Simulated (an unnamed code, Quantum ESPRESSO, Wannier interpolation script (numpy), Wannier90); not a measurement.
# PdPt: Hall conductivities by two programs, part 2 of 2

The same cell of PdPt goes through two programs. Which numbers are robust?

unnamed code, and Quantum ESPRESSO with Wannier90; PBE, plane waves, spinors with spin–orbit coupling; Wannier interpolation.

So far. Step 4 (Sums over the zone): On the meshes from coarse to fine the spin Hall component z:xy at 300 K reads 2114, 2164 and 2222 (hbar/e) S/cm. The last step changes it by about 3 %, in the same direction as the step before and not much less, so it is still drifting. Step 5 (Self-consistent run, Quantum ESPRESSO): The run, held to time reversal, converged; its Fermi energy lies at 21.37 eV on this program's zero.

In doubt: a PseudoDojo file used here is known to give poor structures and forces (step 9), which bears on pressures, cells, forces and phonons.

### Step 9. Berry-phase sums

Level of this step: Wannier interpolation of PBE plane-wave DFT on spinors with spin-orbit coupling, PseudoDojo norm-conserving fully relativistic potentials; rigid bands, intrinsic parts (Wannier interpolation script (numpy)).

The same sums are made on Wannier90's model.

A script takes Wannier90's subspace and gauge as they are, with no iterations of its own, and reads the exact spin matrices. Pairs of states closer than 0.02 eV are damped in the spin and orbital sums (the key broadening serves the optics alone). Meshes are rounded to multiples of the Wannier mesh, and the results are averaged over the point group, which imposes its zeros and equalities. The key l_leaves_out drops the listed p shells from the orbital operator. 

The input, berry.in:

```
seed = w
model = wannier90
reduce_mesh = true
fermi_energy = 21.37107
temperature = 300
threads = 2
electrons = 20
meshes = 18 18 18  36 36 36  54 54 54
outer_window = 12.25 64.24
frozen_window = 12.25 24.37
l_leaves_out = 2 5  # p shells of the metals
broadening = 0.05
```

The run is started by

```sh
python berry.py berry.in
```

Log:

```text
Wannier interpolation of Berry-phase quantities

 bands 74, functions 36, k-points 216 (6 6 6), neighbours 8
 states in the outer window: 66 to 72; frozen: 20 to 24
 subspace: Omega_I = 27.5717 A^2 [...]; least singular value of the projections 1.36e-01; [...]; share on the trial orbitals 0.9943
 total spread 35.8320 A^2
   n      centre (A)                     spread (A^2)
   1   -0.4630    0.4524    0.3254     1.1397
   2   -0.6511   -0.1421   -0.2651     1.1474
   3   -0.1809    0.1409   -0.6761     1.1755
   4    0.3098    0.3048   -0.5674     1.1720
   5    0.6758    0.2012    0.1853     1.1324
   6    0.0064    0.5039    0.5172     1.2000
[...]
sums are averaged over 24 operations of the point group (12 with time reversal)
 Fermi level of the model for 20 electrons at 300 K: 21.3734 eV (+2 meV from the typed one)
 model ready after 12 s

 anomalous Hall conductivity at the Fermi level (S/cm)
   mesh            T = 0: yz          zx          xy    |  T: yz          zx          xy       seconds   points summed
   18   18   18          0.0         0.0         0.0  |         0.0         0.0         0.0       7.6      5832
   36   36   36          0.0         0.0         0.0  |         0.0         0.0         0.0       8.9      6912
   54   54   54          0.0         0.0         0.0  |         0.0         0.0         0.0      23.2     18360
 mesh 18 18 18: spin Hall z:xy x:yz y:zx    2104.0    1872.3    1692.8; orbital    1210.5     905.3     307.0; Nernst   0.000   0.000   0.000
 mesh 36 36 36: spin Hall z:xy x:yz y:zx    2161.4    1904.7    1817.6; orbital    1119.6     991.5     229.4; Nernst   0.000   0.000   0.000
 mesh 54 54 54: spin Hall z:xy x:yz y:zx    2222.4    1913.9    1754.0; orbital    1151.2     923.1     304.9; Nernst   0.000   0.000   0.000
 largest part removed by the averaging on the shifted mesh 18 18 18 (noise of model and mesh): ahc 9, shc 69, ohc 78

 at the Fermi level, T = 300 K: states below 19.994, density of states 3.458 /eV a cell
[...]
plasma energies xx yy zz (eV):    6.911    6.911    5.839
[...]
spin Hall conductivity ((hbar/e) S/cm); rows current, columns field
   x       -96.5        0.0        0.0
             0.0       96.5     1913.9
             0.0    -1754.0        0.0
   y         0.0       96.5    -1913.9
            96.5        0.0        0.0
          1754.0        0.0        0.0
   z         0.0     2222.4        0.0
         -2222.4        0.0        0.0
             0.0        0.0        0.0
 orbital (atom-centred) Hall conductivity ((hbar/e) S/cm); rows current, columns field
   x       -67.9        0.0        0.0
             0.0       67.9      923.1
             0.0     -304.9        0.0
   y         0.0       67.9     -923.1
            67.9        0.0        0.0
           304.9        0.0        0.0
   z         0.0     1151.2        0.0
         -1151.2        0.0        0.0
             0.0        0.0        0.0
[...]
done after 51 s
```

The job ended after 52 s (2 threads of Arm Neoverse V2, shared host; peak memory 0.74 GiB).

The model follows the run's bands within 1.5 eV of the Fermi energy to 3.5 meV r.m.s. and 22 meV at worst, inside the 50 and 400 meV that were set as limits.

On the meshes from coarse to fine the spin Hall component z:xy at 300 K reads 2104, 2161 and 2222 (hbar/e) S/cm. The last step changes it by about 3 %, in the same direction as the step before and not much less, so it is still drifting.

### Step 10. The two chains compared

Potentials: PAW in the unnamed code, norm-conserving in Quantum ESPRESSO. Cutoffs 420 and 966 eV, self-consistent meshes 9×9×9 and 9×9×9, smearing 0.05 and 0.05 eV.

```tsv
quantity	unnamed code	Quantum ESPRESSO
spin Hall conductivity ((hbar/e) S/cm)	2222	2222
miss along the path near the Fermi energy, r.m.s. (eV)	0.002656	0.0035
```

The runs together, line z:xy. The spin Hall conductivity, z:xy by shift of the Fermi energy, zero at the neutral filling; values in (hbar/e) S/cm:

```tsv
shift of the Fermi energy (eV)	unnamed code	Quantum ESPRESSO
-1.4	-383	-385
-1.2	63.5	46.2
-1.0	276	263
-0.8	515	511
-0.6	790	807
-0.4	1480	1454
-0.2	2230	2201
0.0	2222	2222
0.2	1835	1895
0.4	1368	1400
0.6	1053	1061
0.8	799	805
1.0	607	610
1.2	499	495
1.4	409	408
```

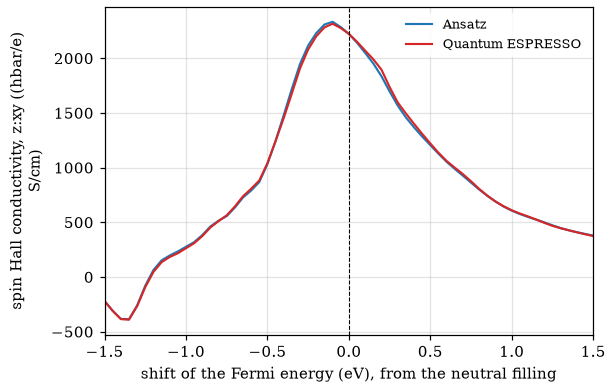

Spin Hall conductivity, z:xy against shift of the Fermi energy.

### Step 11. Size in conductance quanta

The volume an atom is 15.12 Å³, and its cube root, d = 2.47 Å, serves as a length scale. One conductance quantum over that length gives (e²/h)/d = 3.874×10⁻⁵ S / 2.47×10⁻⁸ cm = 1568 S/cm. The computed 2222 (ħ/e) × S/cm is 1.42 of that. For a sample with a resistivity of 50 μΩ cm (σ = 2×10⁴ S/cm, a value assumed for the example) the spin Hall angle, θ = (2e/ħ) σ_s/σ, would be 2 × 2222/20000 = 22 %; authors who leave out the factor 2 quote half of that.

### Step 12. Summary of results

| Property | Result |
| --- | --- |
| spin Hall conductivity, the unnamed code | 2222 (hbar/e) S/cm |
| spin Hall conductivity, Quantum ESPRESSO | 2222 (hbar/e) S/cm |

In words: The spin Hall conductivities, 2222 and 2222, differ by 0 % of the larger, which lies inside the last mesh step of the sums (61), so no difference between the programs is shown. Along the transition series the intrinsic spin Hall conductivity tends to be negative up to about seven s and d electrons an atom and positive beyond, following the sign of L·S. This crystal has 10, and its sign follows the trend. Over the scan the two curves (z:xy) lie furthest apart at a shift of 0.20 eV (1835 against 1895), which is 2.6 % of the larger curve's peak. Both models are summed by one script on like meshes, so this tests the states and the Wannier functions, not the sum. The spin operators differ too: projected for the unnamed code, exact for Quantum ESPRESSO. postw90, at 0 K, on coarse meshes and at the typed Fermi energy, gives a spin Hall component z:xy of 2188 on 14×14×14; sums at 0 K on such meshes scatter, so these are rough checks. The orbital Hall values in the logs, 1174 and 1151, use the same shells but different trial orbitals. Only the intrinsic part is computed; wherever there are carriers, scattering adds side-jump and skew parts of either sign. The cell comes from a database of computed structures and need not be a phase that has been made.

[Logs and program files are shortened in this print: banners, set-up blocks, solver, clock and traceback lines can be left out without a mark of their own.]

[Logs are printed without paths, hosts, clocks, repeated set-up lines and the standing remarks that a program may print on its own settings, such as how far it seeks lower states.]

[Hosts, paths, dates, database ids (printed as entryN), source tags and the programs' standing remarks are cut or masked in the printed files.]

[Where a cell is said to come from a database of computed structures, the database is the Materials Project.]

[Lattice constants of own cells that a recipe calls measured were typed without a cited source.]

[This study's Quantum ESPRESSO runs used version 7.5.]
